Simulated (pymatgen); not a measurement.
# Diffraction lines of CrClO

CrClO is orthorhombic, space group Pmmn (No. 59). What is shown is a simulation from the crystal structure: Cu Kα radiation (1.5418 Å), from 5° to 75°, kinematic theory, B factors of 0.8 to 1.1 Å². Lines under 0.5 % of the strongest are left out.

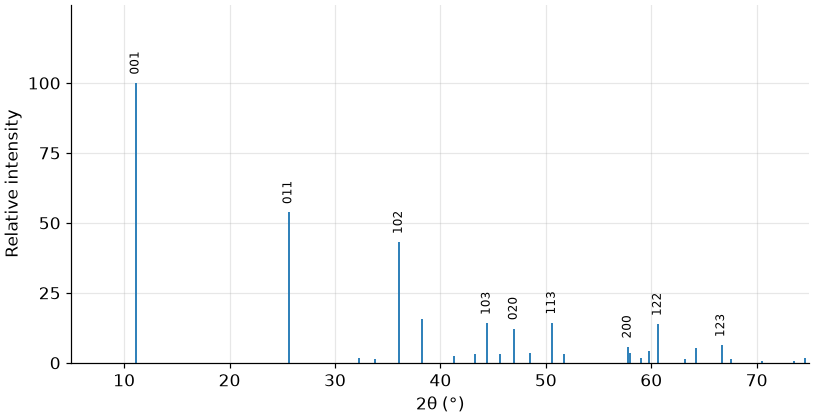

## Exercises

1. How many lines reach a fifth of the strongest?
2. Which spacing of lattice planes gives the strongest line?
3. Where would the line at 25.62° stand with Mo Kα radiation (0.71073 Å)?

## Answers

1. Three: at 11.1°, 25.6° and 36.1°.
2. d = λ / (2 sin θ) = 1.5418 / (2 × sin 5.565°) = 7.949 Å; the planes are (001).
3. The spacing stays at 3.477 Å, so sin θ = 0.71073 / (2 × 3.477) = 0.1022 and 2θ = 11.7°.

Run time: 1.5 s on 1 thread of Arm Neoverse V1, shared host (pymatgen, X-ray powder pattern, CrClO).
